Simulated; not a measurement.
## Single-point calculation, with input and output: Hf5O9 (charge +2)

System: Hf5O9 (defect cell, 14 atoms in the cell, total charge +2).
Method: DFT PBE, scalar-relativistic, plane waves, PAW, PAW set soft_1, no spin polarisation.

The structure derives from an entry of the Crystallography Open Database. Figures and captions count atoms from 1; the log counts them from 0 in places.

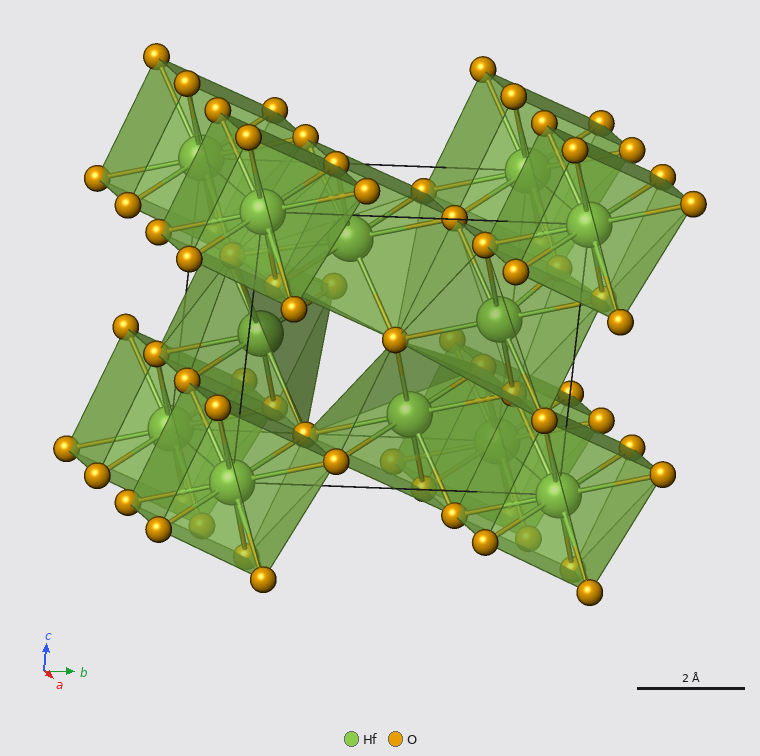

The input geometry (polyhedral view of the cell of the calculation, seen slightly off an axis; polyhedra are completed across the faces of the cell). An atom can appear more than once, as a periodic image.

**Input file**
```yaml
crystal:
  lattice:
    - [-5.0981362878, 0.0, 0.0]
    - [-2.5490681439, 5.0981362878, -2.5490681439]
    - [-2.5490681439, -2.5490681439, -5.0981362878]
  atoms:
    - { symbol: Hf, position: [0.8, 0.8, 0.6] }
    - { symbol: Hf, position: [0.6, 0.6, 0.2] }
    - { symbol: Hf, position: [0.4, 0.4, 0.8] }
    - { symbol: Hf, position: [0.2, 0.2, 0.4] }
    - { symbol: Hf, position: [1.0, 0.0, 1.0] }
    - { symbol: O, position: [0.05, 0.3, 0.1] }
    - { symbol: O, position: [0.85, 0.1, 0.7] }
    - { symbol: O, position: [0.65, 0.9, 0.3] }
    - { symbol: O, position: [0.45, 0.7, 0.9] }
    - { symbol: O, position: [0.95, 0.7, 0.9] }
    - { symbol: O, position: [0.75, 0.5, 0.5] }
    - { symbol: O, position: [0.55, 0.3, 0.1] }
    - { symbol: O, position: [0.4647450556, 0.03332, 0.73334] }
    - { symbol: O, position: [0.15, 0.9, 0.3] }
total_charge: 2
basis:
  ecutwfc: 420
kpoints:
  mp_grid: { grid: [4, 4, 4] }
hamiltonian:
  xc: pbe
  pseudopotentials: { kind: paw, paw: { folder: soft_1 } }
scf:
  occupations: { method: gaussian, width: 0.05 }
output:
  forces: true
  stress: true
  eigenvalues: true
  write_density: true
  write_potential: true
  elf: true
  volumetric_format: npy
```

Run as:
```bash
dft run input.yaml --threads 4 --pin off --max-ram 8192MiB --backend cpu --events-out ev --progress --plain --runs-dir out
```

**Output**
```
Engine: dft, aarch64-unknown-linux-gnu
Pseudopotentials: kind: paw
Pseudopotential: Hf, paw, valence charge 26, recommended cutoff 420 eV (normal), [file]
Pseudopotential: O, paw, valence charge 6, recommended cutoff 420 eV (normal), [file]
Functional definition: PBE
  parameter kappa = 0.804
  parameter beta = 0.06672455060314922
  exchange = pbe_x(kappa = kappa, mu = beta*pi^2/3)
  correlation = pbe_c(beta = beta)
Crystal: 14 atoms, lattice volume = 165.632 Å³
Basis set: ecut = 420 eV, 3269 PW (Γ), exchange–correlation on 72×90×90 points (8 copies of the dense FFT grid, shifted against one another)
Bands: 110, of which v1, the nominal top of the filled ones, is band 91 counted from 1 (90 counted from 0)
Symmetry: 1 space group operations
Space group: P1 (ITA 1), of the structure as read, at distance tolerance 5.5e-5 Å
k-points: 36 of 64 (time reversal used)
Non-local potential: Hf, projectors of the file, l = 0: 3, l = 1: 2, l = 2: 2, l = 3: 3
Non-local potential: O, projectors of the file, l = 0: 2, l = 1: 2, l = 2: 1
PAW form: soft (Blöchl's): semilocal exchange-correlation on the pseudo side does not see the compensation charge
PAW one-centre angular grid: Hf, 590 points (default); XC on 64 Gauss nodes
PAW one-centre angular grid: O, 110 points (default); XC on 64 Gauss nodes
Initial density: superposition of atomic densities (chi_scale 0.1, normalization cell, long waves kept (reshape's long-wave potential 0.11 eV rms))
Initial wavefunctions: pseudopotential atomic-orbital guess
Functional: x = pbe(κ = 0.804, μ = 0.2195149727645171), c = pbe(β = 0.06672455060314922)
SCF iter   1: F=—  HF=-83780.359779 eV  |F-HF|=—  |Δ(HF+E_count)|=         —  Δρ=1.40e-1  dr2=2.95e1  ethr=3.10e-3  ⟨swp⟩=5.5  Hψ=12288  notcnv=0  defer=256
preconditioner: auto → Resta (q_TF=auto, 2.771 Å⁻¹)  ε∞=4.6  [insulator: Δε(μ)=0.738 eV  Ē_g=19.954 eV  σ=0.050 eV  W_gap=1.00  n_scr=62 (ndim 8)  ℏωp=37.8 eV  f_vac=0.002  D(μ)=0.00/eV (n_scr^D=0)  ε∞_Penn≈4.6]
SCF iter   2: F=—  HF=-83771.429151 eV  |F-HF|=—  |Δ(HF+E_count)|=    8.93e0  Δρ=5.95e-2  dr2=6.42e0  ethr=3.10e-3  ⟨swp⟩=3.0  Hψ=8208  notcnv=0  defer=500
SCF iter   3: F=—  HF=-83768.843505 eV  |F-HF|=—  |Δ(HF+E_count)|=    2.59e0  Δρ=2.03e-2  dr2=9.22e-1  ethr=3.10e-3  ⟨swp⟩=2.6  Hψ=6911  notcnv=0  defer=500
SCF iter   4: F=—  HF=-83768.418844 eV  |F-HF|=—  |Δ(HF+E_count)|=   4.25e-1  Δρ=1.10e-2  dr2=1.69e-1  ethr=5.07e-4  ⟨swp⟩=3.0  Hψ=7103  notcnv=0  defer=500
SCF iter   5: F=—  HF=-83768.517055 eV  |F-HF|=—  |Δ(HF+E_count)|=   9.82e-2  Δρ=3.67e-3  dr2=2.86e-2  ethr=9.28e-5  ⟨swp⟩=2.3  Hψ=6936  notcnv=0  defer=500
SCF iter   6: F=—  HF=-83768.516795 eV  |F-HF|=—  |Δ(HF+E_count)|=   2.59e-4  Δρ=1.16e-3  dr2=2.76e-3  ethr=1.57e-5  ⟨swp⟩=2.0  Hψ=6141  notcnv=0  defer=500
SCF iter   7: F=—  HF=-83768.520739 eV  |F-HF|=—  |Δ(HF+E_count)|=   3.94e-3  Δρ=6.97e-4  dr2=6.26e-4  ethr=1.52e-6  ⟨swp⟩=2.9  Hψ=6996  notcnv=0  defer=500
SCF iter   8: F=—  HF=-83768.520421 eV  |F-HF|=—  |Δ(HF+E_count)|=   3.19e-4  Δρ=3.27e-4  dr2=1.64e-4  ethr=3.44e-7  ⟨swp⟩=3.0  Hψ=7035  notcnv=0  defer=500
SCF iter   9: F=—  HF=-83768.520531 eV  |F-HF|=—  |Δ(HF+E_count)|=   1.11e-4  Δρ=7.25e-5  dr2=7.88e-6  ethr=9.03e-8  ⟨swp⟩=2.0  Hψ=6736  notcnv=0  defer=500
SCF iter  10: F=—  HF=-83768.520297 eV  |F-HF|=—  |Δ(HF+E_count)|=   2.34e-4  Δρ=2.39e-5  dr2=8.64e-7  ethr=4.33e-9  ⟨swp⟩=2.1  Hψ=7234  notcnv=0  defer=500
SCF iter  11: F=—  HF=-83768.520298 eV  |F-HF|=—  |Δ(HF+E_count)|=   9.10e-7  Δρ=9.89e-6  dr2=1.49e-7  ethr=4.75e-10  ⟨swp⟩=3.0  Hψ=7146  notcnv=0  defer=500
SCF iter  12: F=-83768.520298 eV  HF=-83768.520298 eV  |F-HF|=7.38e-9  |Δ(HF+E_count)|=   2.37e-8  Δρ=4.26e-6  dr2=3.06e-8  ethr=5.49e-11  ⟨swp⟩=21.8  Hψ=47643  notcnv=0
SCF 1 converged in 12 iterations: F = -83768.520298 eV  dr2 = 3.06e-8
  greatest PAW one-centre occupation: 0.999 electrons in one spin orbital (limit 2), on the Hf atom at site 4 (counted from 0), in its partial waves of l = 0
```

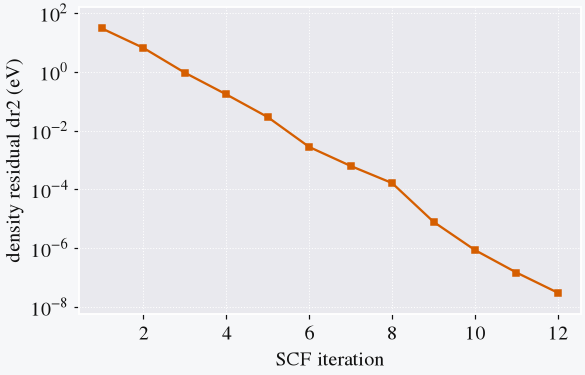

Convergence of the self-consistent field: density residual dr2 against the SCF iteration. The residual falls at every step.

```
SCF converged after 12 iterations
Free energy (F): -83768.520298 eV
Harris-Foulkes:  -83768.520298 eV  (|F-HF|=7.38e-9)
Internal energy: -83768.520298 eV  (E = F + TS)
E sigma→0 (E₀):  -83768.520298 eV
Fermi energy:    14.504308 eV
--- Per-component energies (eV) ---
  E_band       = -160.489927
  E_kinetic    = 3500.384834
  E_local      = -35790.626914  (includes V_loc(G=0)·N_el)
  E_nonlocal   = 780.619441
  E_hartree    = 17045.917042
  E_xc         = -1953.644697
  E_vxc        = -2066.193705  (∫ρ·V_xc dr)
  E_paw        = -39948.245760  (= ΣΔE_a)
  E_vpaw       = -676.514314  (= ΣTr[D̂ρ^β])
  E_aug_tail   = 0.008091  (compensation charges beyond the density's cutoff)
  E_ewald      = -27402.932335
  E_smearing   = -0.000000  (= −TS)
  E_closure    = 0.000000  (closes the sum)
  E_deformation_potential = 45.180845  (in the stress; not in F)
  Σ components = -83768.520298   (vs F -83768.520298, Δ=0.00e0)
--- Forces (eV/Å), atoms counted from 1 ---
  atom   1  Hf    -2.39064261    -2.65112100     4.13207802
  atom   2  Hf    -1.86167402     2.94729102     2.46596910
  atom   3  Hf    -3.06926041    -1.87662049    -3.23377616
  atom   4  Hf     3.04954020    -2.10895546     3.48267928
  atom   5  Hf    -0.04549463    -0.85544197     0.16312135
  atom   6  O     -0.10202221    -0.16870143     0.13032335
  atom   7  O     -4.77801444     1.22287713    -0.23450718
  atom   8  O      0.26226342     0.41888655    -0.13695980
  atom   9  O      0.88638967    -2.39008956     0.15735136
  atom  10  O      0.15795695    -0.84813956     1.63400187
  atom  11  O      0.38420372    -0.37213447     0.30818128
  atom  12  O      0.41994614     0.29637475    -1.86224822
  atom  13  O      7.88977509     7.61688555    -6.57759357
  atom  14  O     -0.80297753    -1.23114854    -0.42865333
  max |Σ_I F_I| component: 3.75e-5 eV/Å
--- Stress (GPa, compression-positive) ---
       11.280439      -0.272505      -3.880299
       -0.272505      12.745673      -4.876904
       -3.880299      -4.876904       9.059879
  P = ⅓ Tr σ = 11.0287 GPa (110.287 kbar)
--- Band table (eV; the first three rows and the last of 36) ---
  k-point 0: bands = ["-47.5611", "-47.2867", "-47.1116", "-46.7151", "-46.0730", "-16.3258", "-16.1686", "-16.1060", "-16.0400", "-15.9328", "-15.9027", "-15.8065", "-15.7009", "-15.6785", "-15.6488", "-15.3663", "-15.3496", "-15.3064", "-14.7653", "-14.7313", "-4.3549", "-3.0817", "-2.9735", "-2.8074", "-2.7612", "-2.5239", "-2.2991", "-2.2224", "-1.6648", "2.4936", "2.5001", "2.5286", "2.5505", "2.5551", "2.6149", "2.6303", "2.7858", "2.7902", "2.8047", "2.8372", "2.8391", "2.9060", "2.9166", "2.9814", "2.9830", "2.9849", "3.0194", "3.0209", "3.0792", "3.1008", "3.4097", "3.4108", "3.4210", "3.4278", "3.4321", "3.4446", "3.4730", "4.0814", "4.0871", "4.1076", "4.1395", "4.1437", "4.1934", "4.2115", "8.7205", "8.7959", "8.9696", "9.1343", "9.1739", "9.2829", "9.4228", "9.6466", "9.6781", "9.8323", "10.1740", "10.7738", "11.0795", "11.1700", "11.3145", "11.8897", "12.1338", "12.2530", "12.5438", "12.9166", "13.0504", "13.1287", "13.2934", "13.3473", "13.5985", "13.6952", "14.1891", "14.6740", "17.1890", "17.7344", "18.0118", "18.2410", "18.4061", "18.7600", "19.2165", "19.3337", "19.4184", "19.7420", "20.0070", "20.3488", "20.6177", "20.8373", "21.1457", "21.1633", "21.3599", "21.6770"]
  k-point 1: bands = ["-47.5611", "-47.2867", "-47.1116", "-46.7151", "-46.0730", "-16.3253", "-16.1756", "-16.1043", "-16.0372", "-15.9327", "-15.8820", "-15.8259", "-15.7115", "-15.6718", "-15.6430", "-15.3684", "-15.3492", "-15.3050", "-14.7630", "-14.7363", "-4.1779", "-3.2725", "-2.9854", "-2.8450", "-2.7343", "-2.4853", "-2.2769", "-2.2132", "-1.7404", "2.4936", "2.5000", "2.5283", "2.5506", "2.5543", "2.6152", "2.6303", "2.7855", "2.7899", "2.8042", "2.8372", "2.8390", "2.9060", "2.9169", "2.9807", "2.9829", "2.9850", "3.0189", "3.0209", "3.0792", "3.0973", "3.4098", "3.4109", "3.4207", "3.4274", "3.4321", "3.4446", "3.4700", "4.0813", "4.0862", "4.1047", "4.1405", "4.1419", "4.1934", "4.2061", "8.2834", "8.8026", "9.1070", "9.1312", "9.3019", "9.3414", "9.5563", "9.6372", "9.8896", "10.1856", "10.4113", "10.6134", "10.9595", "11.1014", "11.3898", "11.7213", "11.9436", "12.2652", "12.4110", "12.7307", "12.8934", "13.1133", "13.2097", "13.4409", "13.7011", "13.7578", "14.2476", "14.8353", "17.2277", "17.5861", "18.0322", "18.3193", "18.5589", "18.8617", "19.1342", "19.2293", "19.5042", "19.8506", "19.8767", "20.3648", "20.6268", "20.8088", "21.0150", "21.3903", "21.6102", "21.7015"]
  k-point 2: bands = ["-47.5611", "-47.2867", "-47.1116", "-46.7151", "-46.0730", "-16.3252", "-16.1827", "-16.1033", "-16.0295", "-15.9296", "-15.8716", "-15.8401", "-15.7119", "-15.6820", "-15.6319", "-15.3701", "-15.3493", "-15.3037", "-14.7620", "-14.7399", "-3.7799", "-3.6937", "-2.9777", "-2.8661", "-2.7314", "-2.4475", "-2.2364", "-2.2103", "-1.8299", "2.4936", "2.4999", "2.5280", "2.5506", "2.5536", "2.6155", "2.6304", "2.7851", "2.7895", "2.8037", "2.8373", "2.8389", "2.9060", "2.9172", "2.9800", "2.9823", "2.9854", "3.0183", "3.0210", "3.0792", "3.0939", "3.4100", "3.4109", "3.4205", "3.4271", "3.4320", "3.4446", "3.4671", "4.0813", "4.0851", "4.1019", "4.1401", "4.1416", "4.1934", "4.2014", "8.0221", "8.7240", "9.0602", "9.1930", "9.5077", "9.5561", "9.7290", "9.8452", "9.8824", "10.2223", "10.6605", "10.8186", "10.8998", "10.9733", "11.3158", "11.4001", "11.7477", "12.0245", "12.2781", "12.6972", "12.8258", "13.1150", "13.2709", "13.5232", "13.7335", "13.8040", "14.3346", "14.9290", "17.2674", "17.4391", "18.1074", "18.4087", "18.6478", "18.9012", "19.1029", "19.2435", "19.5269", "19.7749", "19.8998", "20.2276", "20.7192", "20.9078", "21.1288", "21.3071", "21.6569", "21.7409"]
  k-point 35: bands = ["-47.5611", "-47.2867", "-47.1116", "-46.7151", "-46.0730", "-16.3243", "-16.1593", "-16.1246", "-16.0576", "-15.9307", "-15.9002", "-15.8178", "-15.6929", "-15.6678", "-15.6332", "-15.3699", "-15.3597", "-15.3007", "-14.7646", "-14.7356", "-3.5031", "-3.4027", "-3.3337", "-2.9000", "-2.7429", "-2.5082", "-2.4016", "-2.1500", "-1.9921", "2.4936", "2.4995", "2.5292", "2.5494", "2.5553", "2.6150", "2.6276", "2.7855", "2.7899", "2.8052", "2.8341", "2.8398", "2.9068", "2.9174", "2.9775", "2.9828", "2.9838", "3.0171", "3.0209", "3.0795", "3.0909", "3.4096", "3.4118", "3.4208", "3.4233", "3.4304", "3.4447", "3.4576", "4.0827", "4.0859", "4.0966", "4.1377", "4.1407", "4.1940", "4.1982", "9.0086", "9.2784", "9.3885", "9.4374", "9.6048", "9.7378", "9.9381", "9.9985", "10.1008", "10.3146", "10.4221", "10.8155", "10.8540", "10.9269", "11.1329", "11.6016", "11.6327", "11.8249", "11.9937", "12.3938", "12.4974", "12.5794", "12.8206", "12.9180", "13.2472", "13.4256", "13.6822", "15.5943", "17.2425", "17.6943", "18.0155", "18.5989", "18.6877", "18.8298", "18.9584", "19.1221", "19.3926", "19.5237", "20.0350", "20.3151", "20.8200", "20.9531", "21.0532", "21.3806", "21.5155", "22.0450"]
```

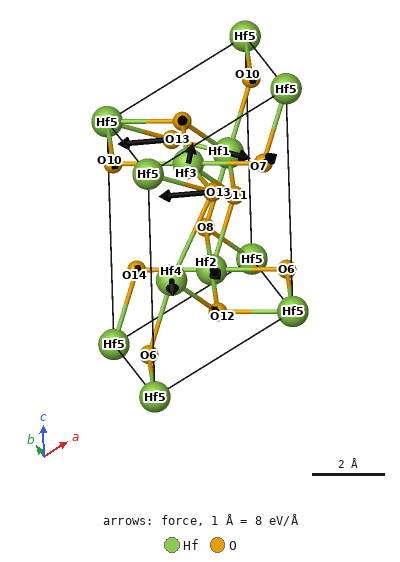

Forces on the atoms as black arrows (ball-and-stick view of the cell of the calculation, seen slightly off an axis; atoms are numbered from 1 in the order of the input); the smallest are left out. The largest act on O13 (12.79 eV/Å); Hf1 (5.46 eV/Å); Hf4 (5.09 eV/Å); O7 (4.94 eV/Å), among others. The geometry is not a stationary point of this energy.

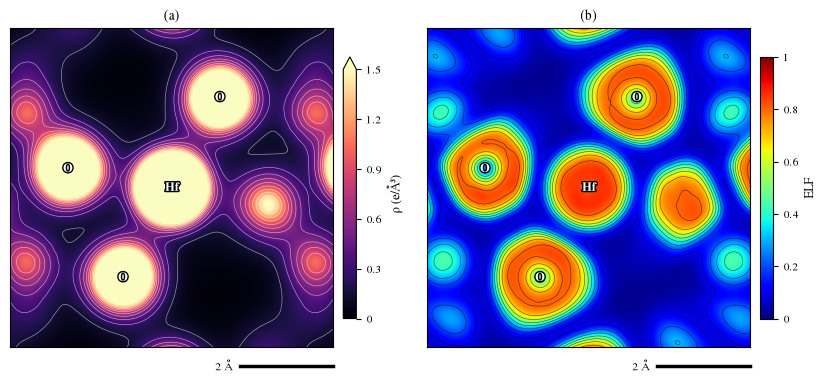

(a) valence pseudo-density; (b) ELF on the (101) plane of the calculation cell. Atoms in the plane: Hf and O. Away from the nuclei the density in this plane falls to 0.03 e/Å³ at its lowest. The strong features right at Hf lie inside the PAW spheres (semicore, d or f shells) and say nothing about bonding. In a PAW calculation such maps are meaningful between the atoms, not at the nuclei.

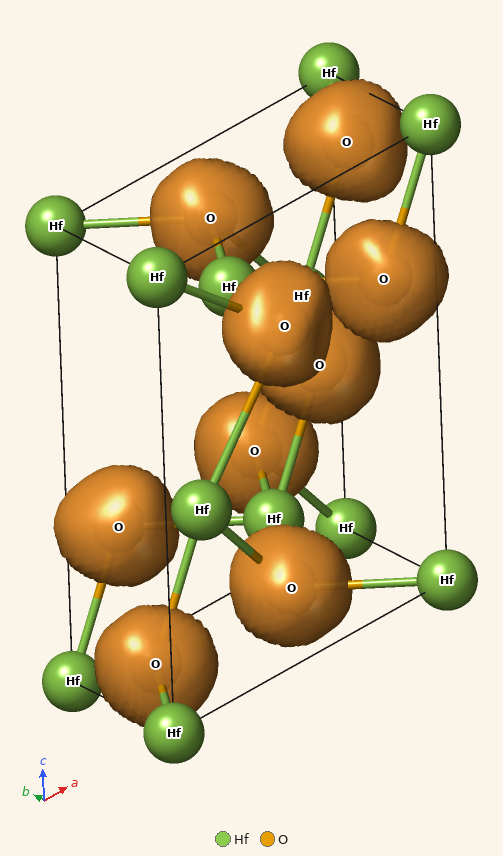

Isosurface of the electron localisation function at 0.7 (orange), seen slightly off an axis. Core shells and regions of very low density are left out. Sticks mark near contacts. The outline is the calculation cell. Along the contacts the grid gives the following. Hf–O (1.72 Å): the ELF peaks at about 0.80 in the valence shell of O, 0.5 Å from its nucleus, and drops to about 0.35 between the two atoms.

**Summary**

| quantity | value |
| --- | --- |
| outcome | converged |
| electrons treated | 182 |
| free energy | −83768.5203 eV |
| Fermi energy | 14.504 eV |
| gap on the k-point mesh | 0.34 eV |
| pressure | 11.03 GPa |
| largest force (length of the vector) | 12.788 eV/Å |
| hardware | 4 threads of Arm Neoverse V1, 24 GiB of memory available, shared host |
| wall time | 39 s (CPU time 2.6 min) |
| peak memory | 0.91 GiB |

**Notes**

The cell is charged and computed with a neutralising background, so its energy and pressure depend on the cell and aren't those of a real crystal. Spin–orbit coupling is left out, which matters for Hf.
